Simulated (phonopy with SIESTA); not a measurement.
# Atomic motion in the optical modes of MoS₂

MoS₂ in the hexagonal space group P6₃/mmc. Drawn are two of the zone-centre modes. The arrows give direction and relative size of each atom's displacement. Modes computed with LDA in SIESTA and phonopy by finite displacements in a 1 × 1 × 1 supercell.

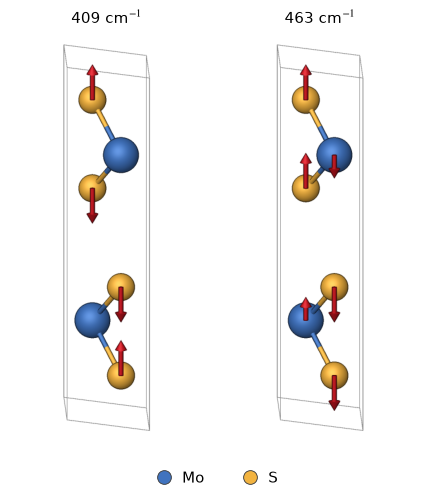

The mode at 409 cm⁻¹: only S atoms move. The mode at 463 cm⁻¹: S has 60 % of the kinetic energy.

Measured cost: 97 s on 4 threads of Arm Neoverse V1, shared host (SIESTA, forces on displaced supercells, LDA, MoS2, 6 atoms, k-mesh 9×9×2, basis TZP, supercell 1×1×1).
